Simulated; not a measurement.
# TiRh: elastic constants

Aim: for TiRh, tighten the relaxation for response calculations and compute the elastic constants.

Program: an electronic-structure code. Level of theory: DFT PBEsol, scalar-relativistic, plane waves, PAW. These are calculated values, not measurements.

1 further run of the same task is left out (set aside as unsound or not needed).

## (1) The system as given

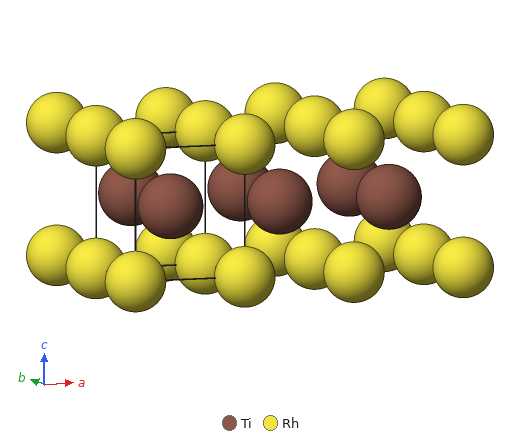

Start, viewed slightly off an axis; titanium brown, rhodium yellow. 3×2×1 cells are drawn. Atoms on the faces are drawn again on the opposite ones.

Structure file:

```
CELL_PARAMETERS angstrom
2.92635 0.00000 0.00000
0.00000 2.92635 0.00000
0.00000 0.00000 3.37021
ATOMIC_POSITIONS crystal
Ti 0.50000 0.50000 0.50000
Rh 0.00000 0.00000 0.00000
```

This cell was relaxed beforehand with the same method: volume 14.43 Å³/atom, gap on the mesh none (metal).

## (2) Relaxing to 0.001 eV/Å, with the smearing for a metal

Response functions are second derivatives at a minimum, so forces and stress are first brought close to zero on the mesh and occupations that the response runs use.

input.yaml reads:

```yaml
crystal:
  lattice:
    - [2.9263504191, 0.0, 0.0]
    - [0.0, 2.9263504191, 0.0]
    - [0.0, 0.0, 3.3702112437]
  atoms:
    - { symbol: Ti, position: [0.5, 0.5, 0.5] }
    - { symbol: Rh, position: [0.0, 0.0, 0.0] }
basis:
  ecutwfc: 420
kpoints:
  mp_grid: { grid: [14, 14, 12] }
hamiltonian:
  xc: pbesol
scf:
  occupations: { method: fermi_dirac, width: 0.15 }
output:
  forces: true
  stress: true
  eigenvalues: true
relax:
  adjacent_minimum: "off"
  f_tol: 0.001
  max_steps: 60
  cell: { stress_tol: 0.01 }
```

Started as:

```console
dft run input.yaml --threads 1 --pin off --max-ram 2560MiB --backend cpu --events-out ev --progress --plain --runs-dir out
```

The log of the run:

```text
Warning: RAYON_NUM_THREADS=1 ignored (pool sized by the plan → 1); use --threads N
band count auto-derived: 20 (N_el = 29.0; filled up to band 15; 19 by the electrons, moments and atoms)
Engine: dft, x86_64-unknown-linux-gnu
Pseudopotentials: kind: paw
Pseudopotential: Ti, paw, valence charge 12, recommended cutoff 420 eV (normal), Ti.paw
Pseudopotential: Rh, paw, valence charge 17, recommended cutoff 420 eV (normal), Rh.paw
Functional definition: PBEsol
  exchange = pbesol_x
  correlation = pbesol_c
Crystal: 2 atoms, lattice volume = 28.861 Å³
Basis set: ecut = 420 eV, 575 PW (Γ), exchange–correlation on 40×40×48 points (8 copies of the dense FFT grid, shifted against one another)
Bands: 20, of which v1, the nominal top of the filled ones, is band 15 counted from 1 (14 counted from 0)
Symmetry: 16 space group operations
Space group: P4/mmm (ITA 123), of the structure as read, at distance tolerance 3.1e-5 Å
k-points: 252 of 2352
Non-local potential: Ti, projectors of the file, l = 0: 3, l = 1: 2, l = 2: 3, l = 3: 1
Non-local potential: Rh, projectors of the file, l = 0: 3, l = 1: 2, l = 2: 2, l = 3: 1
PAW form: soft (Blöchl's): semilocal exchange-correlation on the pseudo side does not see the compensation charge
PAW frozen core: Ti, regenerated for the run's functional, and the local potential with it (the file was generated under x = pbe(κ = 0.804, μ = 0.2195149727645171), c = pbe(β = 0.06672455060314922))
PAW frozen core: Rh, regenerated for the run's functional, and the local potential with it (the file was generated under x = pbe(κ = 0.804, μ = 0.2195149727645171), c = pbe(β = 0.06672455060314922))
PAW one-centre angular grid: Ti, 590 points (default); XC on 64 Gauss nodes
PAW one-centre angular grid: Rh, 590 points (default); XC on 64 Gauss nodes
Initial density: superposition of atomic densities (neutral atoms: chi_scale 0, normalization atom), corrected by the library's trained network
Initial wavefunctions: pseudopotential atomic-orbital guess
Functional: x = pbesol(κ = 0.804, μ = 0.12345679012345678), c = pbesol(β = 0.046)
SCF iter   1: F=—  HF=-8814.227813 eV  |F-HF|=—  |Δ(HF+E_count)|=         —  Δρ=1.01e-2  dr2=2.65e-2  ethr=1.77e-3  ⟨swp⟩=4.3  Hψ=19097  notcnv=0
preconditioner: auto → none  [metal: Δε(μ)=0.008 eV  Ē_g=5.543 eV  σ=0.150 eV  W_gap=0.01  n_scr=6 (ndim 8)  ℏωp=24.9 eV  f_vac=0.000  D(μ)=2.15/eV (n_scr^D=26)  sad-step TF]
SCF iter   2: F=—  HF=-8814.224134 eV  |F-HF|=—  |Δ(HF+E_count)|=   3.68e-3  Δρ=5.11e-3  dr2=8.12e-3  ethr=9.13e-5  ⟨swp⟩=1.0  Hψ=7056  notcnv=0
SCF iter   3: F=—  HF=-8814.222535 eV  |F-HF|=—  |Δ(HF+E_count)|=   1.60e-3  Δρ=6.02e-4  dr2=1.33e-4  ethr=2.80e-5  ⟨swp⟩=2.1  Hψ=6297  notcnv=0
SCF iter   4: F=—  HF=-8814.222537 eV  |F-HF|=—  |Δ(HF+E_count)|=   1.70e-6  Δρ=1.47e-4  dr2=5.38e-6  ethr=4.59e-7  ⟨swp⟩=1.4  Hψ=5233  notcnv=0
SCF iter   5: F=—  HF=-8814.222505 eV  |F-HF|=—  |Δ(HF+E_count)|=   3.23e-5  Δρ=2.93e-5  dr2=3.02e-7  ethr=1.85e-8  ⟨swp⟩=2.3  Hψ=7692  notcnv=0
SCF iter   6: F=-8814.222505 eV  HF=-8814.222505 eV  |F-HF|=2.87e-9  |Δ(HF+E_count)|=   4.55e-8  Δρ=3.96e-6  dr2=3.39e-9  ethr=3.45e-10  ⟨swp⟩=4.2  Hψ=16134  notcnv=0
SCF 1 converged in 6 iterations: F = -8814.222505 eV  dr2 = 3.39e-9
relax step   1: F+E_penalty+E_count = -8814.22250453 eV  Δ(F+E_penalty+E_count) = +0.000e0 eV  max|allowed force component| = 2.584e-29 eV/Å  Δτ_max = 0.0000 Å  P = +0.460 GPa  Ω = 28.861 Å³  (6 SCF iters, dr2 threshold 1.00e-7 eV, accepted)
Crystal: 2 atoms, lattice volume = 28.974 Å³
Initial density: handed on by an earlier stage of this run
Initial wavefunctions: those handed on with the density
iter 1 solved again at ethr=4.90e-6 eV; its pass at ethr=3.10e-3 eV (dr2=1.42e-3 eV) is discarded
SCF iter   1: F=—  HF=-8814.222721 eV  |F-HF|=—  |Δ(HF+E_count)|=         —  Δρ=1.72e-3  dr2=1.41e-3  ethr=4.90e-6  ⟨swp⟩=2.4  Hψ=24816  notcnv=0
preconditioner: auto → none  [metal: Δε(μ)=0.001 eV  Ē_g=5.519 eV  σ=0.150 eV  W_gap=0.00  n_scr=6 (ndim 8)  ℏωp=24.9 eV  f_vac=0.000  D(μ)=2.17/eV (n_scr^D=26)]
SCF iter   2: F=—  HF=-8814.222607 eV  |F-HF|=—  |Δ(HF+E_count)|=   1.14e-4  Δρ=6.42e-4  dr2=2.03e-4  ethr=4.85e-6  ⟨swp⟩=1.0  Hψ=5040  notcnv=0
SCF iter   3: F=—  HF=-8814.222585 eV  |F-HF|=—  |Δ(HF+E_count)|=   2.22e-5  Δρ=2.38e-4  dr2=2.65e-5  ethr=6.99e-7  ⟨swp⟩=1.1  Hψ=5076  notcnv=0
SCF iter   4: F=—  HF=-8814.222551 eV  |F-HF|=—  |Δ(HF+E_count)|=   3.37e-5  Δρ=4.22e-5  dr2=2.44e-7  ethr=9.15e-8  ⟨swp⟩=1.9  Hψ=5935  notcnv=0
iter 5 did not close the SCF: its close was put off for the readings that it lacked (scf_convergence_deferred on its scf_iter line)
SCF iter   5: F=-8814.222551 eV  HF=-8814.222551 eV  |F-HF|=1.48e-8  |Δ(HF+E_count)|=   9.56e-8  Δρ=1.05e-5  dr2=1.89e-8  ethr=8.40e-10  ⟨swp⟩=2.0  Hψ=9088  notcnv=0
SCF iter   6: F=-8814.222551 eV  HF=-8814.222551 eV  |F-HF|=2.48e-9  |Δ(HF+E_count)|=   4.70e-9  Δρ=3.79e-6  dr2=2.89e-9  ethr=6.51e-11  ⟨swp⟩=1.9  Hψ=14894  notcnv=0
SCF 2 converged in 6 iterations: F = -8814.222551 eV  dr2 = 2.89e-9
relax step   2: F+E_penalty+E_count = -8814.22255113 eV  Δ(F+E_penalty+E_count) = -4.660e-5 eV  max|allowed force component| = 1.775e-30 eV/Å  Δτ_max = 0.0000 Å  P = -0.339 GPa  Ω = 28.974 Å³  energy of the carried Pulay correction = -4.077e-5 eV  (6 SCF iters, dr2 threshold 2.00e-7 eV, accepted)
Crystal: 2 atoms, lattice volume = 28.929 Å³
iter 1 solved again at ethr=6.71e-7 eV; its pass at ethr=3.10e-3 eV (dr2=1.95e-4 eV) is discarded
SCF iter   1: F=—  HF=-8814.222663 eV  |F-HF|=—  |Δ(HF+E_count)|=         —  Δρ=6.29e-4  dr2=1.94e-4  ethr=6.71e-7  ⟨swp⟩=1.0  Hψ=20216  notcnv=0
preconditioner: auto → none  [metal: Δε(μ)=0.005 eV  Ē_g=5.518 eV  σ=0.150 eV  W_gap=0.01  n_scr=6 (ndim 8)  ℏωp=24.9 eV  f_vac=0.000  D(μ)=2.17/eV (n_scr^D=26)]
SCF iter   2: F=—  HF=-8814.222620 eV  |F-HF|=—  |Δ(HF+E_count)|=   4.29e-5  Δρ=2.42e-4  dr2=3.00e-5  ethr=6.68e-7  ⟨swp⟩=1.0  Hψ=5040  notcnv=0
SCF iter   3: F=—  HF=-8814.222617 eV  |F-HF|=—  |Δ(HF+E_count)|=   3.05e-6  Δρ=6.85e-5  dr2=2.35e-6  ethr=1.03e-7  ⟨swp⟩=1.0  Hψ=5047  notcnv=0
iter 4 did not close the SCF: its close was put off for the readings that it lacked (scf_convergence_deferred on its scf_iter line)
SCF iter   4: F=-8814.222617 eV  HF=-8814.222617 eV  |F-HF|=1.63e-9  |Δ(HF+E_count)|=   1.87e-7  Δρ=9.73e-6  dr2=7.81e-9  ethr=8.10e-9  ⟨swp⟩=1.3  Hψ=5172  notcnv=0
iter 5 did not close the SCF: its close was put off for the readings that it lacked (scf_convergence_deferred on its scf_iter line)
SCF iter   5: F=-8814.222617 eV  HF=-8814.222617 eV  |F-HF|=4.37e-11  |Δ(HF+E_count)|=   3.00e-9  Δρ=6.67e-7  dr2=8.01e-11  ethr=2.69e-11  ⟨swp⟩=2.0  Hψ=6984  notcnv=0
SCF iter   6: F=-8814.222617 eV  HF=-8814.222617 eV  |F-HF|=0.00e0  |Δ(HF+E_count)|=  3.64e-12  Δρ=1.72e-7  dr2=3.26e-12  ethr=1.00e-12  ⟨swp⟩=1.0  Hψ=11106  notcnv=0
SCF 3 converged in 6 iterations: F = -8814.222617 eV  dr2 = 3.26e-12
relax step   3: F+E_penalty+E_count = -8814.22261719 eV  Δ(F+E_penalty+E_count) = -6.606e-5 eV  max|allowed force component| = 1.499e-29 eV/Å  Δτ_max = 0.0000 Å  P = -0.017 GPa  Ω = 28.929 Å³  energy of the carried Pulay correction = -2.486e-5 eV  (6 SCF iters, dr2 threshold 2.00e-7 eV, accepted)
Crystal: 2 atoms, lattice volume = 28.927 Å³
iter 1 solved again at ethr=1.52e-9 eV; its pass at ethr=3.10e-3 eV (dr2=4.42e-7 eV) is discarded
SCF iter   1: F=—  HF=-8814.222646 eV  |F-HF|=—  |Δ(HF+E_count)|=         —  Δρ=3.18e-5  dr2=2.50e-7  ethr=1.52e-9  ⟨swp⟩=2.1  Hψ=24224  notcnv=0
preconditioner: auto → none  [metal: Δε(μ)=0.006 eV  Ē_g=5.522 eV  σ=0.150 eV  W_gap=0.01  n_scr=6 (ndim 8)  ℏωp=24.9 eV  f_vac=0.000  D(μ)=2.17/eV (n_scr^D=26)]
SCF iter   2: F=—  HF=-8814.222619 eV  |F-HF|=—  |Δ(HF+E_count)|=   2.71e-5  Δρ=1.42e-5  dr2=3.55e-8  ethr=8.61e-10  ⟨swp⟩=1.5  Hψ=5802  notcnv=0
iter 3 did not close the SCF: its close was put off for the readings that it lacked (scf_convergence_deferred on its scf_iter line)
SCF iter   3: F=-8814.222619 eV  HF=-8814.222619 eV  |F-HF|=3.09e-9  |Δ(HF+E_count)|=   3.84e-9  Δρ=3.76e-6  dr2=3.84e-9  ethr=1.22e-10  ⟨swp⟩=1.0  Hψ=5049  notcnv=0
iter 4 did not close the SCF: its close was put off for the readings that it lacked (scf_convergence_deferred on its scf_iter line)
SCF iter   4: F=-8814.222619 eV  HF=-8814.222619 eV  |F-HF|=4.37e-11  |Δ(HF+E_count)|=  4.44e-10  Δρ=5.24e-7  dr2=6.07e-11  ethr=1.32e-11  ⟨swp⟩=2.2  Hψ=7091  notcnv=0
iter 5 did not close the SCF: its close was put off for the readings that it lacked (scf_convergence_deferred on its scf_iter line)
SCF iter   5: F=-8814.222619 eV  HF=-8814.222619 eV  |F-HF|=1.82e-12  |Δ(HF+E_count)|=  2.18e-11  Δρ=1.62e-7  dr2=5.98e-12  ethr=1.00e-12  ⟨swp⟩=1.9  Hψ=7190  notcnv=0
SCF iter   6: F=-8814.222619 eV  HF=-8814.222619 eV  |F-HF|=1.82e-12  |Δ(HF+E_count)|=  1.82e-12  Δρ=3.44e-8  dr2=2.67e-13  ethr=1.00e-12  ⟨swp⟩=1.0  Hψ=11107  notcnv=0
SCF 4 converged in 6 iterations: F = -8814.222619 eV  dr2 = 2.67e-13
relax step   4: F+E_penalty+E_count = -8814.22261874 eV  Δ(F+E_penalty+E_count) = -1.555e-6 eV  max|allowed force component| = 8.677e-30 eV/Å  Δτ_max = 0.0000 Å  P = +0.000 GPa  Ω = 28.927 Å³  energy of the carried Pulay correction = -2.419e-5 eV  (6 SCF iters, dr2 threshold 4.04e-9 eV, accepted)
Initial wavefunctions: pseudopotential atomic-orbital guess (no wavefunctions were taken with the density)
iter 1 solved again at ethr=5.98e-9 eV; its pass at ethr=3.10e-3 eV (dr2=1.73e-6 eV) is discarded
SCF iter   1: F=—  HF=-8814.222671 eV  |F-HF|=—  |Δ(HF+E_count)|=         —  Δρ=1.58e-4  dr2=1.50e-7  ethr=5.98e-9  ⟨swp⟩=3.3  Hψ=35243  notcnv=0
SCF iter   2: F=—  HF=-8814.222645 eV  |F-HF|=—  |Δ(HF+E_count)|=   2.55e-5  Δρ=7.92e-5  dr2=3.75e-8  ethr=5.18e-10  ⟨swp⟩=1.0  Hψ=5043  notcnv=0
SCF iter   3: F=—  HF=-8814.222645 eV  |F-HF|=—  |Δ(HF+E_count)|=   4.00e-7  Δρ=1.48e-6  dr2=4.29e-10  ethr=1.29e-10  ⟨swp⟩=1.0  Hψ=5040  notcnv=0
SCF iter   4: F=—  HF=-8814.222645 eV  |F-HF|=—  |Δ(HF+E_count)|=  8.00e-11  Δρ=3.75e-7  dr2=1.39e-11  ethr=1.48e-12  ⟨swp⟩=2.2  Hψ=6994  notcnv=0
SCF iter   5: F=—  HF=-8814.222645 eV  |F-HF|=—  |Δ(HF+E_count)|=    0.00e0  Δρ=1.36e-7  dr2=2.80e-12  ethr=4.79e-14 (applied; sched 1.00e-12)  ⟨swp⟩=1.0  Hψ=5052  notcnv=0
iter 6 did not close the SCF: its close was put off for the readings that it lacked (scf_convergence_deferred on its scf_iter line)
SCF iter   6: F=-8814.222645 eV  HF=-8814.222645 eV  |F-HF|=1.82e-12  |Δ(HF+E_count)|=    0.00e0  Δρ=2.55e-8  dr2=1.26e-13  ethr=9.66e-15 (applied; sched 1.00e-12)  ⟨swp⟩=1.0  Hψ=5040  notcnv=0
iter 7 did not close the SCF: its close was put off for the readings that it lacked (scf_convergence_deferred on its scf_iter line)
SCF iter   7: F=-8814.222645 eV  HF=-8814.222645 eV  |F-HF|=1.82e-12  |Δ(HF+E_count)|=    0.00e0  Δρ=3.98e-9  dr2=4.16e-15  ethr=2.76e-15 (applied; sched 1.00e-12)  ⟨swp⟩=1.0  Hψ=5040  notcnv=0
iter 8 did not close the SCF: its close was put off for the readings that it lacked (scf_convergence_deferred on its scf_iter line)
SCF iter   8: F=-8814.222645 eV  HF=-8814.222645 eV  |F-HF|=0.00e0  |Δ(HF+E_count)|=    0.00e0  Δρ=7.22e-10  dr2=5.02e-17  ethr=2.76e-15 (applied; sched 1.00e-12)  ⟨swp⟩=1.0  Hψ=5040  notcnv=0
iter 9 did not close the SCF: its close was put off for the readings that it lacked (scf_convergence_deferred on its scf_iter line)
SCF iter   9: F=-8814.222645 eV  HF=-8814.222645 eV  |F-HF|=0.00e0  |Δ(HF+E_count)|=  1.82e-12  Δρ=1.24e-10  dr2=5.50e-18  ethr=2.76e-15 (applied; sched 1.00e-12)  ⟨swp⟩=1.0  Hψ=5040  notcnv=0
SCF iter  10: F=-8814.222645 eV  HF=-8814.222645 eV  |F-HF|=3.64e-12  |Δ(HF+E_count)|=  1.82e-12  Δρ=1.40e-11  dr2=2.94e-20  ethr=1.00e-12  ⟨swp⟩=1.0  Hψ=11088  notcnv=0
SCF 5 converged in 10 iterations: F = -8814.222645 eV  dr2 = 2.94e-20
relax step   5: F+E_penalty+E_count = -8814.22264541 eV  Δ(F+E_penalty+E_count) = -2.667e-5 eV  max|allowed force component| = 5.128e-30 eV/Å  Δτ_max = 0.0000 Å  P = -0.000 GPa  Ω = 28.927 Å³  stress off target by 6.75e-3 GPa  SCF on the basis re-selected at this cell (its energy is not comparable with the rows above)  (10 SCF iters)
basis re-selected at this cell: Δ(F+E_penalty+E_count) = -2.667e-5 eV, ΔP = -0.000 GPa vs the last step (what re-selecting the basis moved, of the pressure what is left beyond the Pulay correction that the steps carried, after the strain that the cell walked since its last selection, with what the two solves' SCF thresholds leave and, on support functions, any second-order correction that the steps lacked; it is no measure of the basis error at this ecutwfc). This SCF's stress stands 6.75e-3 GPa from its target on what of the cell is left free (relax.cell.stress_tol is 1.00e-2 GPa) and its largest allowed force component is 5.13e-30 eV/Å (relax.f_tol is 1.00e-3 eV/Å): within both
SCF converged after 10 iterations
Free energy (F): -8814.222645 eV
Harris-Foulkes:  -8814.222645 eV  (|F-HF|=3.64e-12)
Internal energy: -8814.063427 eV  (E = F + TS)
E sigma→0 (E₀):  -8814.143036 eV
Entropy (-TS):   -0.159219 eV (-79.609 meV/atom)
Fermi energy:    18.996555 eV
--- Per-component energies (eV) ---
  E_band       = -242.139321
  E_kinetic    = 847.843845
  E_local      = -2418.279352  (includes V_loc(G=0)·N_el)
  E_nonlocal   = 364.659361
  E_hartree    = 903.430159
  E_xc         = -318.802399
  E_vxc        = -401.453823  (∫ρ·V_xc dr)
  E_paw        = -4546.034505  (= ΣΔE_a)
  E_vpaw       = -441.770568  (= ΣTr[D̂ρ^β])
  E_aug_tail   = 0.000898  (compensation charges beyond the density's cutoff)
  E_ewald      = -3647.297018
  E_core_change = 0.415584  (= ΣΔE_core)
  E_smearing   = -0.159219  (= −TS)
  E_closure    = 0.000000  (closes the sum)
  Σ components = -8814.222645   (vs F -8814.222645, Δ=0.00e0)
--- Forces (eV/Å), atoms counted from 1 ---
  atom   1  Ti     0.00000000     0.00000000     0.00000000
  atom   2  Rh     0.00000000    -0.00000000     0.00000000
  max |Σ_I F_I| component: 8.68e-30 eV/Å
--- Stress (GPa, compression-positive) ---
        0.002878       0.000000       0.000000
        0.000000       0.002878       0.000000
        0.000000       0.000000      -0.006753
  P = ⅓ Tr σ = -0.0003 GPa (-0.003 kbar)
--- Band table (eV; the first three rows and the last of 252) ---
  k-point 0: bands = ["-59.7824", "-38.0441", "-27.6994", "-27.6336", "-27.6336", "-14.3588", "-14.2225", "-14.2225", "11.4661", "13.6155", "13.7875", "16.5366", "16.5366", "17.3805", "19.2940", "20.3905", "21.7541", "21.8779", "21.8779", "25.2997"]
  k-point 1: bands = ["-59.7823", "-38.0440", "-27.7008", "-27.6333", "-27.6333", "-14.3668", "-14.2228", "-14.2228", "11.5824", "13.6856", "13.8335", "16.5490", "16.5490", "17.4031", "19.1998", "20.3611", "21.7161", "21.7208", "21.7208", "24.8747"]
  k-point 2: bands = ["-59.7820", "-38.0437", "-27.7047", "-27.6324", "-27.6324", "-14.3885", "-14.2238", "-14.2238", "11.9202", "13.8850", "13.9665", "16.5862", "16.5862", "17.4666", "18.9379", "20.2533", "21.3250", "21.3250", "21.6109", "23.8597"]
  k-point 251: bands = ["-59.7557", "-37.9614", "-27.7775", "-27.7775", "-27.6978", "-14.5324", "-14.5324", "-14.3985", "14.6001", "15.1146", "15.1146", "16.8745", "17.4843", "17.4843", "17.9713", "18.7689", "21.3730", "22.1374", "27.9072", "28.3757"]
--- Relaxed structure (4 steps of the walk, 4 accepted, 1 SCFs on fresh bases) ---
  F+E_penalty+E_count = -8814.22264541 eV   max|allowed force component| = 5.128e-30 eV/Å   (the final SCF, on the basis selected at the relaxed cell)
  cell:  # Å, volume = 28.9267 Å³
    - [2.9314020758799013, -2.2967139111294648e-35, 0.0]
    - [-2.2967139111294648e-35, 2.9314020758799013, 0.0]
    - [0.0, 0.0, 3.366265098296113]
  atoms:
    - { symbol: Ti, position: [0.5, 0.5, 0.5] }
    - { symbol: Rh, position: [-5.026911708464872e-88, 4.659638292304108e-37, 0.0] }
```

Wall time 23 s (1 thread of Intel Xeon 6975P-C (Granite Rapids), shared host); peak memory 0.49 GiB.

Step by step:

| step | energy from step 1 (eV/cell) | largest force component (eV/Å) | pressure (GPa) | volume (Å³) |
| --- | --- | --- | --- | --- |
| 1 | 0.0000 | 0.0000 | 0.46 | 28.86 |
| 2 | 0.0000 | 0.0000 | -0.34 | 28.97 |
| 3 | -0.0001 | 0.0000 | -0.02 | 28.93 |
| 4 | -0.0001 | 0.0000 | 0.00 | 28.93 |
| 5 | -0.0001 | 0.0000 | 0.00 | 28.93 |

Step 1 is the start. Step 5 repeats the geometry before it on a plane-wave basis chosen anew for that cell, so its energy need not be comparable with the rows above.

|  | before | after | change |
| --- | --- | --- | --- |
| a (Å) | 2.926 | 2.931 | +0.2 % |
| b (Å) | 2.926 | 2.931 | +0.2 % |
| c (Å) | 3.370 | 3.366 | -0.1 % |
| volume (Å³/atom) | 14.43 | 14.46 | +0.2 % |
| shortest distance (Å) | 2.669 | 2.670 | +0.1 % |
| space group (0.01 Å) | P4/mmm | P4/mmm | same |

The run keeps the 16 symmetry operations of the start, so it could not have lowered the symmetry.

[end of part 1 of 2]
